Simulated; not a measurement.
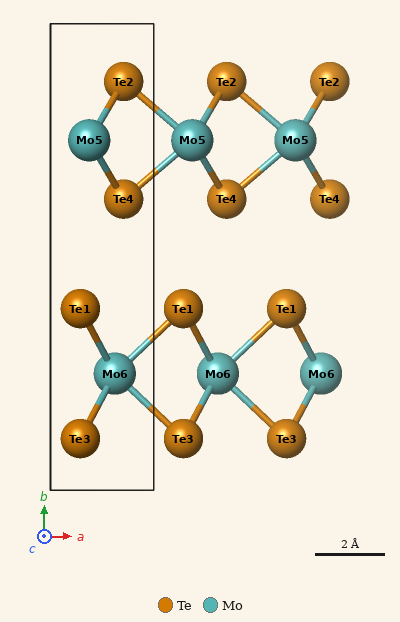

Figure 1. The structure as given in the input (ball-and-stick view of the cell of the calculation, set on other vectors, repeated 3 × 1 × 1, along the c axis; atoms are numbered from 1 in the order of the input). An atom can appear more than once, as a periodic image. Near neighbours in the periodic cell (some may lie outside the picture): Te has 3 Mo at 2.66 to 2.78 Å; Mo has 6 Te at 2.66 to 2.78 Å.

# Two runs on MoTe2

System: MoTe2 (6 atoms in the cell).
Method of run 1: DFT PBE+D3(BJ), scalar-relativistic, plane waves, PAW, PAW set soft_1, no spin polarisation.

The structure derives from an entry of the Crystallography Open Database. Text and figures count atoms from 1; the logs count them from 0 in places.

### The input, run 1
```yaml
crystal:
  lattice:
    - [3.4964857439, 0.0, 0.0]
    - [-1.7482428719, 3.0280454782, 0.0]
    - [0.0, 0.0, 13.7031983276]
  atoms:
    - { symbol: Te, position: [0.2902043144, 0.6666666667, 0.6107280397] }
    - { symbol: Te, position: [0.7097956856, 0.3333333333, 0.1240096105] }
    - { symbol: Te, position: [0.2902043144, 0.6666666667, 0.8892719603] }
    - { symbol: Te, position: [0.7097956856, 0.3333333333, 0.3759903895] }
    - { symbol: Mo, position: [0.3759851331, 0.6666666667, 0.25] }
    - { symbol: Mo, position: [0.6240148669, 0.3333333333, 0.75] }
basis:
  ecutwfc: 420
kpoints:
  mp_grid: { grid: [9, 9, 2] }
hamiltonian:
  xc: pbe
  pseudopotentials: { kind: paw, paw: { folder: soft_1 } }
  dispersion: d3bj
scf:
  occupations: { method: gaussian, width: 0.05 }
output:
  forces: true
  stress: true
  eigenvalues: true
```

Command:
```bash
dft run input.yaml --threads 2 --pin off --max-ram 4096MiB --backend cpu --events-out ev --progress --plain --runs-dir out
```

Hardware: 2 threads of Arm Neoverse V2, 24 GiB of memory available, shared host.

### Output, shortened to warnings, some set-up lines, iterations and results (run 1)
```
Basis set: ecut = 420 eV, 2835 PW (Γ), exchange–correlation on 48×48×192 points (8 copies of the dense FFT grid, shifted against one another)
Symmetry: 2 space group operations
k-points: 82 of 162 (time reversal used)
Initial density: superposition of atomic densities (chi_scale 0.1, normalization cell, long waves kept (reshape's long-wave potential 0.02 eV rms))
[...]
SCF iter   1: F=—  HF=-37838.251422 eV  |F-HF|=—  |Δ(HF+E_count)|=         —  Δρ=5.52e-2  dr2=6.37e0  ethr=3.10e-3  ⟨swp⟩=7.9  Hψ=18631  notcnv=0  defer=2
SCF iter   2: F=—  HF=-37837.191883 eV  |F-HF|=—  |Δ(HF+E_count)|=    1.06e0  Δρ=2.95e-2  dr2=1.71e0  ethr=3.10e-3  ⟨swp⟩=2.0  Hψ=6439  notcnv=0  defer=211
SCF iter   3: F=—  HF=-37836.836966 eV  |F-HF|=—  |Δ(HF+E_count)|=   3.55e-1  Δρ=4.21e-3  dr2=2.61e-2  ethr=1.86e-3  ⟨swp⟩=2.2  Hψ=6263  notcnv=0  defer=211
SCF iter   4: F=—  HF=-37836.838131 eV  |F-HF|=—  |Δ(HF+E_count)|=   1.16e-3  Δρ=1.36e-3  dr2=4.46e-3  ethr=2.84e-5  ⟨swp⟩=2.0  Hψ=7408  notcnv=0  defer=126
SCF iter   5: F=—  HF=-37836.837954 eV  |F-HF|=—  |Δ(HF+E_count)|=   1.77e-4  Δρ=3.71e-4  dr2=3.71e-4  ethr=4.84e-6  ⟨swp⟩=2.0  Hψ=6118  notcnv=0  defer=126
SCF iter   6: F=—  HF=-37836.838032 eV  |F-HF|=—  |Δ(HF+E_count)|=   7.79e-5  Δρ=1.48e-4  dr2=5.69e-5  ethr=4.03e-7  ⟨swp⟩=2.0  Hψ=5489  notcnv=0  defer=126
SCF iter   7: F=—  HF=-37836.838048 eV  |F-HF|=—  |Δ(HF+E_count)|=   1.67e-5  Δρ=2.37e-5  dr2=9.85e-7  ethr=6.19e-8  ⟨swp⟩=2.0  Hψ=5580  notcnv=0  defer=126
SCF iter   8: F=-37836.838050 eV  HF=-37836.838050 eV  |F-HF|=3.11e-8  |Δ(HF+E_count)|=   1.30e-6  Δρ=7.18e-6  dr2=8.58e-8  ethr=1.09e-10  ⟨swp⟩=12.6  Hψ=21069  notcnv=0
SCF 1 converged in 8 iterations: F = -37836.838050 eV  dr2 = 8.58e-8
SCF converged after 8 iterations
Free energy (F): -37836.838050 eV
Harris-Foulkes:  -37836.838050 eV  (|F-HF|=3.11e-8)
Internal energy: -37836.838050 eV  (E = F + TS)
E sigma→0 (E₀):  -37836.838050 eV
Fermi energy:    13.419782 eV
--- Per-component energies (eV) ---
  E_band       = -1095.579011
  E_kinetic    = 1538.637686
  E_local      = -8441.561496  (includes V_loc(G=0)·N_el)
  E_nonlocal   = 565.367359
  E_hartree    = 3999.834932
  E_xc         = -843.583828
  E_vxc        = -849.122190  (∫ρ·V_xc dr)
  E_paw        = -25112.243094  (= ΣΔE_a)
  E_vpaw       = -1908.572229  (= ΣTr[D̂ρ^β])
  E_aug_tail   = 0.000469  (compensation charges beyond the density's cutoff)
  E_ewald      = -9539.964612
  E_disp       = -3.325465  (pairwise vdW)
  E_smearing   = -0.000000  (= −TS)
  E_closure    = -0.000000  (closes the sum)
  Σ components = -37836.838050   (vs F -37836.838050, Δ=0.00e0)
--- Forces (eV/Å), atoms counted from 1 ---
  atom   1  Te     0.06118845     0.01456976     1.11866881
  atom   2  Te    -0.07150096    -0.01456852    -1.36677313
  atom   3  Te     0.06118845     0.01456976    -1.11866881
  atom   4  Te    -0.07150096    -0.01456852     1.36677313
  atom   5  Mo    -0.03734630    -0.00743875     0.00000000
  atom   6  Mo     0.05797026     0.00743628     0.00000000
  max |Σ_I F_I| component: 1.07e-6 eV/Å
--- Stress (GPa, compression-positive) ---
        0.512026       0.149339       0.000000
        0.149339       0.579451       0.000000
        0.000000       0.000000       0.914269
  P = ⅓ Tr σ = 0.6686 GPa (6.686 kbar)
```

The input of run 2 differs as follows (lines with − go, lines with + come):
```diff
-    - { symbol: Te, position: [0.2902043144, 0.6666666667, 0.6107280397] }
-    - { symbol: Te, position: [0.7097956856, 0.3333333333, 0.1240096105] }
-    - { symbol: Te, position: [0.2902043144, 0.6666666667, 0.8892719603] }
-    - { symbol: Te, position: [0.7097956856, 0.3333333333, 0.3759903895] }
+    - { symbol: Te, position: [0.2902043144, 0.6666666667, 0.6123918848] }
+    - { symbol: Te, position: [0.7097956856, 0.3333333333, 0.1223457654] }
+    - { symbol: Te, position: [0.2902043144, 0.6666666667, 0.8876081152] }
+    - { symbol: Te, position: [0.7097956856, 0.3333333333, 0.3776542346] }
```

Predict how the results change.

With the same functional and potentials, run 2 lies 16.5 meV per atom lower. The pressure goes from 0.67 to 0.42 GPa. The largest force goes from 1.369 to 0.987 eV/Å. The number of SCF iterations is the same.

### Output, shortened to warnings, some set-up lines, iterations and results (run 2)
```
Basis set: ecut = 420 eV, 2835 PW (Γ), exchange–correlation on 48×48×192 points (8 copies of the dense FFT grid, shifted against one another)
Symmetry: 2 space group operations
k-points: 82 of 162 (time reversal used)
Initial density: superposition of atomic densities (chi_scale 0.1, normalization cell, long waves kept (reshape's long-wave potential 0.01 eV rms))
[...]
SCF iter   1: F=—  HF=-37838.351452 eV  |F-HF|=—  |Δ(HF+E_count)|=         —  Δρ=5.51e-2  dr2=6.32e0  ethr=3.10e-3  ⟨swp⟩=7.9  Hψ=18458  notcnv=0  defer=2
SCF iter   2: F=—  HF=-37837.291330 eV  |F-HF|=—  |Δ(HF+E_count)|=    1.06e0  Δρ=2.94e-2  dr2=1.70e0  ethr=3.10e-3  ⟨swp⟩=2.0  Hψ=6483  notcnv=0  defer=211
SCF iter   3: F=—  HF=-37836.935902 eV  |F-HF|=—  |Δ(HF+E_count)|=   3.55e-1  Δρ=4.20e-3  dr2=2.57e-2  ethr=1.85e-3  ⟨swp⟩=2.2  Hψ=6215  notcnv=0  defer=211
SCF iter   4: F=—  HF=-37836.937085 eV  |F-HF|=—  |Δ(HF+E_count)|=   1.18e-3  Δρ=1.33e-3  dr2=4.20e-3  ethr=2.79e-5  ⟨swp⟩=2.0  Hψ=7362  notcnv=0  defer=129
SCF iter   5: F=—  HF=-37836.936948 eV  |F-HF|=—  |Δ(HF+E_count)|=   1.37e-4  Δρ=3.87e-4  dr2=4.05e-4  ethr=4.57e-6  ⟨swp⟩=2.0  Hψ=6182  notcnv=0  defer=129
SCF iter   6: F=—  HF=-37836.937016 eV  |F-HF|=—  |Δ(HF+E_count)|=   6.72e-5  Δρ=1.53e-4  dr2=5.99e-5  ethr=4.40e-7  ⟨swp⟩=2.0  Hψ=5444  notcnv=0  defer=129
SCF iter   7: F=—  HF=-37836.937033 eV  |F-HF|=—  |Δ(HF+E_count)|=   1.73e-5  Δρ=2.38e-5  dr2=1.03e-6  ethr=6.51e-8  ⟨swp⟩=2.0  Hψ=5566  notcnv=0  defer=129
SCF iter   8: F=-37836.937034 eV  HF=-37836.937034 eV  |F-HF|=4.31e-8  |Δ(HF+E_count)|=   1.28e-6  Δρ=6.90e-6  dr2=7.69e-8  ethr=1.09e-10  ⟨swp⟩=12.6  Hψ=21078  notcnv=0
SCF 1 converged in 8 iterations: F = -37836.937034 eV  dr2 = 7.69e-8
SCF converged after 8 iterations
Free energy (F): -37836.937034 eV
Harris-Foulkes:  -37836.937034 eV  (|F-HF|=4.31e-8)
Internal energy: -37836.937034 eV  (E = F + TS)
E sigma→0 (E₀):  -37836.937034 eV
Fermi energy:    13.414865 eV
--- Per-component energies (eV) ---
  E_band       = -1095.265621
  E_kinetic    = 1538.379084
  E_local      = -8418.027657  (includes V_loc(G=0)·N_el)
  E_nonlocal   = 565.277336
  E_hartree    = 3988.342396
  E_xc         = -843.529381
  E_vxc        = -849.051270  (∫ρ·V_xc dr)
  E_paw        = -25112.209006  (= ΣΔE_a)
  E_vpaw       = -1908.530168  (= ΣTr[D̂ρ^β])
  E_aug_tail   = 0.000470  (compensation charges beyond the density's cutoff)
  E_ewald      = -9551.845374
  E_disp       = -3.324903  (pairwise vdW)
  E_smearing   = -0.000000  (= −TS)
  E_closure    = -0.000000  (closes the sum)
  Σ components = -37836.937034   (vs F -37836.937034, Δ=0.00e0)
--- Forces (eV/Å), atoms counted from 1 ---
  atom   1  Te     0.06259283     0.01462700     0.87302281
  atom   2  Te    -0.07030843    -0.01462293    -0.98395347
  atom   3  Te     0.06259283     0.01462700    -0.87302281
  atom   4  Te    -0.07030843    -0.01462293     0.98395347
  atom   5  Mo    -0.04009636    -0.00745784     0.00000000
  atom   6  Mo     0.05552666     0.00744964     0.00000000
  max |Σ_I F_I| component: 8.97e-7 eV/Å
--- Stress (GPa, compression-positive) ---
        0.292780       0.149312       0.000000
        0.149312       0.360493       0.000000
        0.000000       0.000000       0.599467
  P = ⅓ Tr σ = 0.4176 GPa (4.176 kbar)
```

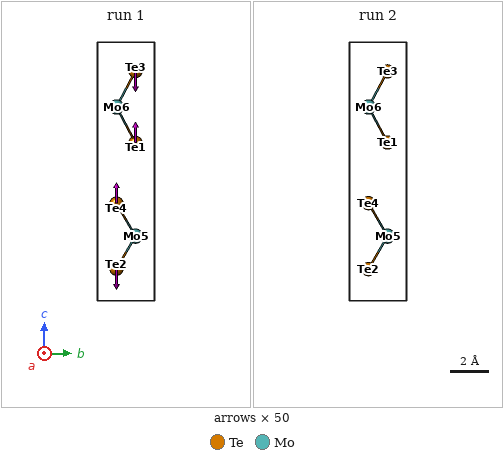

Figure 2. The two input geometries at one scale (ball-and-stick view of the cell of the calculation, along the a axis). The pink arrows on the first give the shifts of the atoms relative to the cell, magnified 50 times. The largest moves, 0.023 Å, are those of Te1, Te2, Te3 and Te4. Mo stays in place. The cell stays as it was. Among the contacts that change: Te1–Mo6 2.779 → 2.763 Å, Te2–Mo5 2.657 → 2.672 Å.

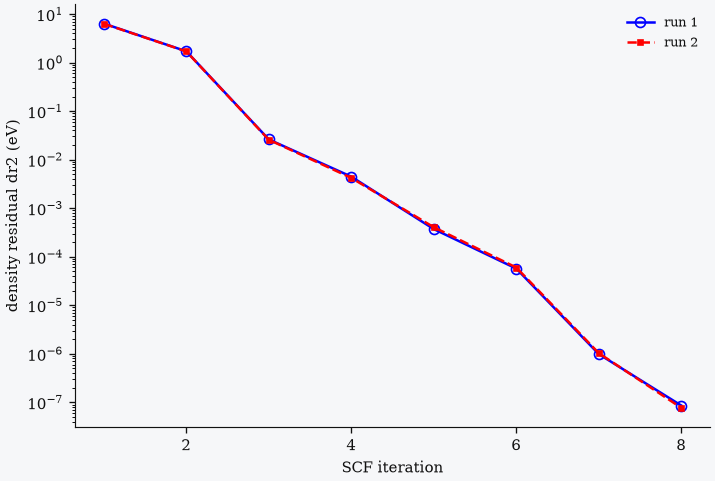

Figure 3. Convergence of the two runs: density residual dr2 against the SCF iteration. Run 1 takes 8 iterations in all, and run 2 takes 8.

### The two runs side by side

```tsv
quantity	run 1	run 2
outcome	converged	converged
free energy per atom (eV)	−6306.1397	−6306.1562
gap on the mesh (eV)	0.65	0.65
pressure (GPa)	0.67	0.42
largest force (eV/Å)	1.369	0.987
SCF iterations	8	8
irreducible k-points	82	82
plane waves at Γ	2835	2835
wall time (shared host)	27 s	26 s
```
